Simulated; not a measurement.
**LuAs (Fm-3m): coupling and resistivity by level of theory**

Wanted: the spread of λ and resistivity of LuAs (Fm-3m) over levels of theory.

Main program and level: unnamed code; DFT PBEsol, scalar-relativistic, plane waves, PAW, in the first sound run; inputs show where later runs differ.

## Step 1: Set-up

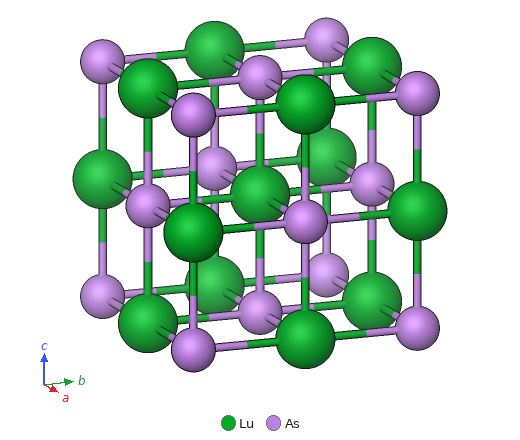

The cell as given, slightly off an axis (lutetium green, arsenic purple). This picture shows the conventional cell, with its axes. Some periodic images of atoms are drawn too.

## Step 2: Relaxation

The structure is brought to rest under this functional.

input.yaml reads:

```yaml
crystal:
  lattice:
    - [0.0, 2.838190747, 2.838190747]
    - [2.838190747, 0.0, 2.838190747]
    - [2.838190747, 2.838190747, 0.0]
  atoms:
    - { symbol: Lu, position: [0.5, 0.5, 0.5] }
    - { symbol: As, position: [0.0, 0.0, 0.0] }
kpoints:
  mp_grid: { grid: [10, 10, 10] }
hamiltonian:
  xc: pbesol
scf:
  occupations: { method: gaussian, width: 0.1 }
output:
  forces: true
  stress: true
  eigenvalues: true
relax:
  adjacent_minimum: "off"
  f_tol: 0.005
  max_steps: 80
  cell: { stress_tol: 0.05 }
```

The run is started by

```console
$ dft run input.yaml --threads 4 --pin off --max-ram 10240MiB --backend cpu --events-out ev --progress --plain --runs-dir out
```

Numbers of over 12 decimals in the logs are rounded to 6 here.

What it wrote:

```text
[the first part of the log is left out]
  E_xc         = -297.405636
  E_vxc        = -339.730697  (∫ρ·V_xc dr)
  E_paw        = -9048.154338  (= ΣΔE_a)
  E_vpaw       = 580.818388  (= ΣTr[D̂ρ^β])
  E_aug_tail   = 0.000039  (compensation charges beyond the density's cutoff)
  E_ewald      = -6050.892770
  E_core_change = 2.158596  (= ΣΔE_core)
  E_smearing   = -0.002463  (= −TS)
  E_closure    = -0.000000  (closes the sum)
  Σ components = -19427.442471   (vs F -19427.442471, Δ=0.00e0)
--- Forces (eV/Å), atoms counted from 1 ---
  atom   1  Lu     0.00000000    -0.00000000     0.00000000
  atom   2  As    -0.00000000     0.00000000    -0.00000000
  max |Σ_I F_I| component: 3.24e-28 eV/Å
--- Stress (GPa, compression-positive) ---
       -0.009342      -0.000000      -0.000000
       -0.000000      -0.009342      -0.000000
       -0.000000      -0.000000      -0.009342
  P = ⅓ Tr σ = -0.0093 GPa (-0.093 kbar)
--- Band table (eV; the first three rows and the last of 47) ---
  k-point 0: bands = ["-41.9693", "-20.6619", "-20.6619", "-20.6439", "-20.6439", "-20.6439", "-12.6290", "-12.6290", "-12.6290", "2.1774", "9.1767", "9.1767", "9.1767", "9.2203", "9.2709", "9.2709", "9.2709", "14.6446", "14.6446", "14.6446", "15.4058", "15.4058", "15.4058", "16.3730"]
  k-point 1: bands = ["-41.9689", "-20.6621", "-20.6621", "-20.6438", "-20.6437", "-20.6437", "-12.6449", "-12.6297", "-12.6297", "2.3105", "9.1716", "9.1823", "9.1823", "9.2224", "9.2673", "9.2673", "9.2711", "13.4453", "13.9578", "13.9578", "15.6665", "15.6665", "15.7753", "17.1665"]
  k-point 2: bands = ["-41.9678", "-20.6627", "-20.6627", "-20.6438", "-20.6435", "-20.6435", "-12.6861", "-12.6318", "-12.6318", "2.6868", "9.1564", "9.1985", "9.1985", "9.2281", "9.2583", "9.2583", "9.2715", "11.8196", "13.0530", "13.0530", "15.9726", "16.1630", "16.1630", "18.6414"]
  k-point 46: bands = ["-41.9635", "-20.6628", "-20.6610", "-20.6436", "-20.6427", "-20.6416", "-12.7358", "-12.7110", "-12.6831", "3.8309", "9.1953", "9.2185", "9.2329", "9.2478", "9.2494", "9.2571", "9.2677", "10.8871", "11.3040", "11.3552", "16.1914", "17.3809", "17.7797", "19.1654"]
--- Relaxed structure (4 steps of the walk, 3 accepted, 1 SCFs on fresh bases) ---
  F+E_penalty+E_count = -19427.44247144 eV   max|allowed force component| = 1.743e-28 eV/Å   (the final SCF, on the basis selected at the relaxed cell)
  cell:  # Å, volume = 44.1301 Å³
    - [0, 2.804799, 2.804799]
    - [2.804799, 0, 2.804799]
    - [2.804799, 2.804799, 0]
  atoms:
    - { symbol: Lu, position: [0.500000, 0.500000, 0.500000] }
    - { symbol: As, position: [0, 0, 0] }
```

It took 5.8 s on 4 threads of Arm Neoverse V2, shared host; peak memory 0.39 GiB.

The steps of the relaxation:

| step | energy less that of the first step (eV) | largest force component (eV/Å) | pressure (GPa) | volume (Å³) |
| --- | --- | --- | --- | --- |
| 1 | 0.0000 | 0.0000 | -2.82 | 45.73 |
| 2 | 0.0034 | 0.0000 | 3.64 | 42.42 |
| 3 | -0.0148 | 0.0000 | -0.18 | 44.22 |
| 4 | -0.0149 | 0.0000 | 0.00 | 44.13 |
| 5 | -0.0145 | 0.0000 | -0.01 | 44.13 |

The log counts 1 steps on a newly chosen plane-wave basis, not all of them marked here; energy and pressure can jump at such steps. Relaxation step 2 was tried and not accepted.

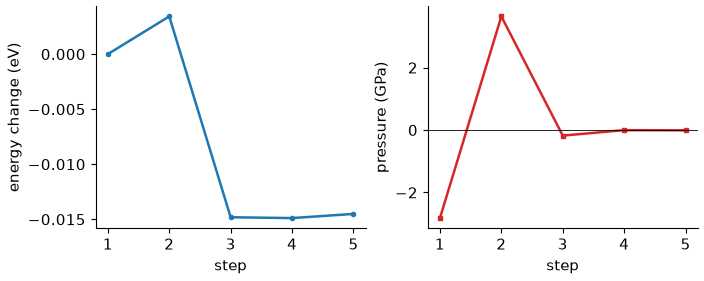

Energy and pressure along the relaxation.

```
conventional cell, symmetrised  before  after  change
                         a (Å)   5.676  5.610  -1.2 %
                         b (Å)   5.676  5.610  -1.2 %
                         c (Å)   5.676  5.610  -1.2 %
              volume (Å³/atom)   22.86  22.07  -3.5 %
```

Final coordinates:

```xyz
2
Lattice="0.0000 2.8048 2.8048 2.8048 0.0000 2.8048 2.8048 2.8048 0.0000" Properties=species:S:1:pos:R:3 pbc="T T T"
Lu    2.8048    2.8048    2.8048
As    0.0000    0.0000    0.0000
```

Numbers from this step:

```yaml
pressure: -0.009342 GPa
volume_per_atom: 22.07 Å³
metallic_on_mesh: yes
gap_on_the_k_mesh: 0 eV
```

The largest force is now zero by symmetry and the largest stress component 0.0093 GPa.

## Step 3: Tight relaxation (LDA, PAW)

The cell is relaxed at this level, with tight thresholds.

This step: DFT LDA, scalar-relativistic, plane waves, PAW.

input.yaml reads:

```yaml
crystal:
  lattice:
    - [0.0, 2.8047991491, 2.8047991491]
    - [2.8047991491, 0.0, 2.8047991491]
    - [2.8047991491, 2.8047991491, 0.0]
  atoms:
    - { symbol: Lu, position: [0.5, 0.5, 0.5] }
    - { symbol: As, position: [0.0, 0.0, 0.0] }
kpoints:
  mp_grid: { grid: [10, 10, 10] }
hamiltonian:
  xc: lda
scf:
  occupations: { method: methfessel_paxton, width: 0.2 }
output:
  forces: true
  stress: true
  eigenvalues: true
relax:
  adjacent_minimum: "off"
  f_tol: 0.001
  max_steps: 60
  cell: { stress_tol: 0.01 }
```

What it wrote:

```text
[the first part of the log is left out]
  E_xc         = -298.248975
  E_vxc        = -341.262000  (∫ρ·V_xc dr)
  E_paw        = -8890.014177  (= ΣΔE_a)
  E_vpaw       = 571.686685  (= ΣTr[D̂ρ^β])
  E_aug_tail   = 0.000037  (compensation charges beyond the density's cutoff)
  E_ewald      = -6120.052366
  E_core_change = 4.393865  (= ΣΔE_core)
  E_smearing   = -0.001630  (= −TS)
  E_closure    = 0.000000  (closes the sum)
  Σ components = -19269.666529   (vs F -19269.666529, Δ=0.00e0)
[...]
--- Stress (GPa, compression-positive) ---
        0.004790      -0.000000      -0.000000
       -0.000000       0.004790      -0.000000
       -0.000000      -0.000000       0.004790
  P = ⅓ Tr σ = 0.0048 GPa (0.048 kbar)
--- Band table (eV; the first three rows and the last of 47) ---
[...]
--- Relaxed structure (4 steps of the walk, 3 accepted, 1 SCFs on fresh bases) ---
[...]
cell:  # Å, volume = 42.6509 Å³
    - [0, 2.773104, 2.773104]
    - [2.773104, 0, 2.773104]
    - [2.773104, 2.773104, 0]
  atoms:
    - { symbol: Lu, position: [0.5, 0.5, 0.5] }
    - { symbol: As, position: [0, 0, 0] }
```

Elapsed: 5.8 s, on 4 threads; peak memory 0.38 GiB; 20 s of CPU time.

Step by step:

```csv
step,energy less that of the first step (eV),largest force component (eV/Å),pressure (GPa),volume (Å³)
1,0.0000,0.0000,-2.92,44.13
2,0.0083,0.0000,4.28,40.87
3,-0.0141,0.0000,-0.20,42.75
4,-0.0142,0.0000,0.01,42.65
5,-0.0139,0.0000,0.00,42.65
```

The log counts 1 steps on a newly chosen plane-wave basis, not all of them marked here; energy and pressure can jump at such steps. Relaxation step 2 was tried and not accepted.

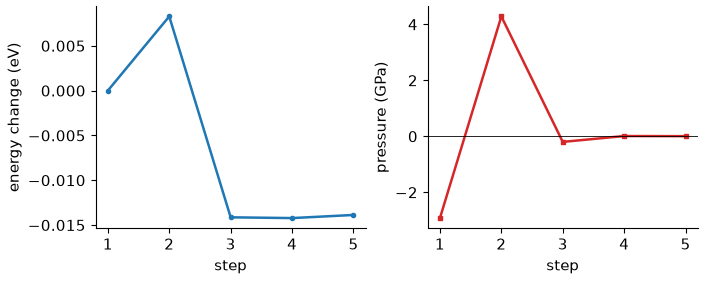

Energy and pressure along the relaxation.

```
conventional cell, symmetrised  before  after  change
                         a (Å)   5.610  5.546  -1.1 %
                         b (Å)   5.610  5.546  -1.1 %
                         c (Å)   5.610  5.546  -1.1 %
              volume (Å³/atom)   22.07  21.33  -3.4 %
```

Final coordinates:

```xyz
2
Lattice="0.0000 2.7731 2.7731 2.7731 0.0000 2.7731 2.7731 2.7731 0.0000" Properties=species:S:1:pos:R:3 pbc="T T T"
Lu    2.7731    2.7731    2.7731
As    0.0000    0.0000    0.0000
```

This step gave:

```yaml
pressure: 0.004790 GPa
volume_per_atom: 21.33 Å³
```

The largest force is now zero by symmetry and the largest stress component 0.0048 GPa, small enough for phonons.

(Continued in part 2 of 5.)

[Logs are printed without paths, hosts, clocks, repeated set-up lines and the standing remarks that a program may print on its own settings, such as how far it seeks lower states.]

[Hosts, paths, dates, database ids (printed as entryN), source tags and the programs' standing remarks are cut or masked in the printed files.]
